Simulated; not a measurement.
# Single-point calculation, with input and output: C2H6AlFO

The run: single-point calculation of C2H6AlFO, SMILES C[CH2][Al]([OH])[F]. Method and program: RKS r2SCAN-D4/def2-TZVPP.

The geometry comes from this level: PBE0-D4/def2-TZVP. Figures and captions count atoms from 1; the log counts them from 0 in places.

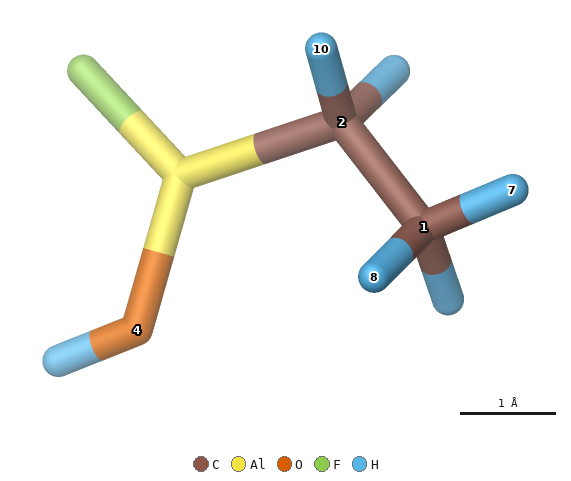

The structure as given in the input (stick view, seen at a tilt; atoms are numbered from 1 in the order of the input). Sticks mark near contacts. Bond lengths as drawn: Al–C 1.94 Å, Al–F 1.65 Å, Al–O 1.69 Å, C–C 1.53 Å, C–H 1.09 to 1.10 Å and H–O 0.96 Å.

## Input file
```yaml
crystal:
  periodic: [false, false, false]
  atoms:
    - {symbol: C, position_ang: [-0.899708, 0.186682, -1.220807]}
    - {symbol: C, position_ang: [-0.558308, 0.711519, 0.173930]}
    - {symbol: Al, position_ang: [0.863775, -0.228360, 1.100572]}
    - {symbol: O, position_ang: [1.656495, -1.532424, 0.375190]}
    - {symbol: F, position_ang: [1.327646, 0.231512, 2.620375]}
    - {symbol: H, position_ang: [-1.218628, -0.857679, -1.192499]}
    - {symbol: H, position_ang: [-1.706414, 0.763481, -1.682270]}
    - {symbol: H, position_ang: [-0.038867, 0.232781, -1.891627]}
    - {symbol: H, position_ang: [-1.444207, 0.690935, 0.820586]}
    - {symbol: H, position_ang: [-0.278375, 1.771276, 0.128398]}
    - {symbol: H, position_ang: [2.362091, -2.026624, 0.788754]}
basis:
  gaussian: {orbitals: def2-TZVPP}
hamiltonian: {xc: r2scan, dispersion: d4}
output: {forces: true, orbitals: {seedname: orbitals}}
```

## Log
```
Functional definition: r2SCAN
  name "r2SCAN"
  cite "Furness, Kaplan, Ning, Perdew & Sun, J. Phys. Chem. Lett. 11, 8208 (2020) doi:10.1021/acs.jpclett.0c02405"
  cite "Furness, Kaplan, Ning, Perdew & Sun, J. Phys. Chem. Lett. 11, 9248 (2020) doi:10.1021/acs.jpclett.0c03077"
  parent r2scan
  parameter k0 = 0.174
  parameter k1 = 0.065
  parameter a1 = 4.9479
  exchange = r2scan_x(k0 = k0, k1 = k1, a1 = a1)
  correlation = r2scan_c
1290 factors; their error is unknown
mean field evaluation 1: about -13517.9302 eV, gradient 9.7e1 eV
mean field evaluation 2: about -13479.2750 eV, gradient 1.6e2 eV
mean field evaluation 4: about -13535.5143 eV, gradient 1.3e1 eV
mean field evaluation 8: about -13535.8347 eV, gradient 6.7e-2 eV
mean field evaluation 16: about -13535.8144 eV, gradient 5.6e-5 eV
mean field -13535.81444251 eV, -497.4320058578 hartree, gradient 5.6e-5 eV, S^2 0.000000; 0 other end points of the search recorded, 0 dependent functions left out
the calculation of the forces begins
reference -13535.81445691 eV, -497.4320063869 hartree; 24, 24 occupied and 226, 226 virtual orbitals, 1290 factors
Total energy: -13535.86081680 eV, -497.4337100814 hartree
Atom 0 at    -0.899708     0.186682    -1.220807 Å, force    -0.039092    -0.044018    -0.135221 eV/Å
Atom 1 at    -0.558308     0.711519     0.173930 Å, force     0.078144     0.007096     0.144039 eV/Å
Atom 2 at     0.863775    -0.228360     1.100572 Å, force    -0.022637     0.021284    -0.006569 eV/Å
Atom 3 at     1.656495    -1.532424     0.375190 Å, force    -0.012401    -0.008769    -0.034514 eV/Å
Atom 4 at     1.327646     0.231512     2.620375 Å, force     0.004567     0.020386     0.040390 eV/Å
Atom 5 at    -1.218628    -0.857679    -1.192499 Å, force     0.004600     0.015844    -0.002399 eV/Å
Atom 6 at    -1.706414     0.763481    -1.682270 Å, force     0.008228    -0.014246    -0.008251 eV/Å
Atom 7 at    -0.038867     0.232781    -1.891627 Å, force    -0.014178    -0.001338     0.008458 eV/Å
Atom 8 at    -1.444207     0.690935     0.820586 Å, force    -0.007290     0.019508    -0.007078 eV/Å
Atom 9 at    -0.278375     1.771276     0.128398 Å, force    -0.020766     0.006704     0.000997 eV/Å
Atom 10 at     2.362091    -2.026624     0.788754 Å, force     0.020825    -0.022453     0.000148 eV/Å
Dipole moment:    -0.033257    -0.045546    -0.128946 e Å
```

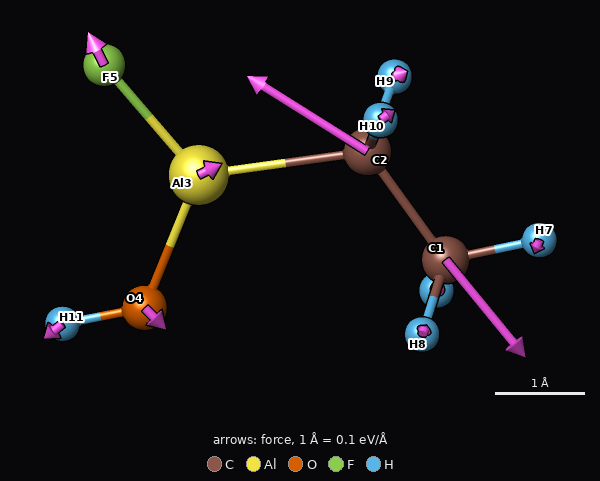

Forces on the atoms as pink arrows (ball-and-stick view, seen at a tilt; atoms are numbered from 1 in the order of the input). The largest act on C2 (0.16 eV/Å); C1 (0.15 eV/Å). The geometry is not a stationary point of this energy.

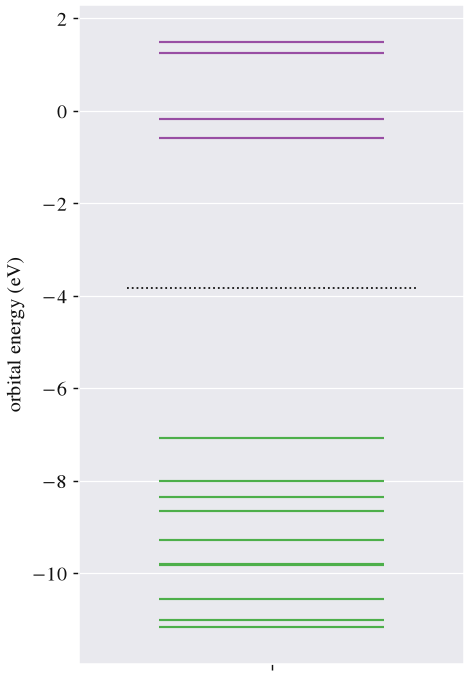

Orbital energies near the frontier; the dotted line parts filled from empty levels, and levels within 0.02 eV of each other stand side by side. Highest filled −7.07 eV, lowest empty −0.58 eV, 6.49 eV apart.

## Results in brief

```csv
quantity,value
outcome,converged
total energy,−13535.8608 eV
mean-field energy,−13535.8145 eV
dispersion energy,−0.0464 eV
SCF solution under orbital rotations,stable
HOMO,−7.07 eV
LUMO,−0.58 eV
largest force (length of the vector),0.164 eV/Å
dipole moment,0.68 D
hardware,"4 CPU threads, shared host"
wall time,11 s (CPU time 24 s)
peak memory,0.33 GiB
```
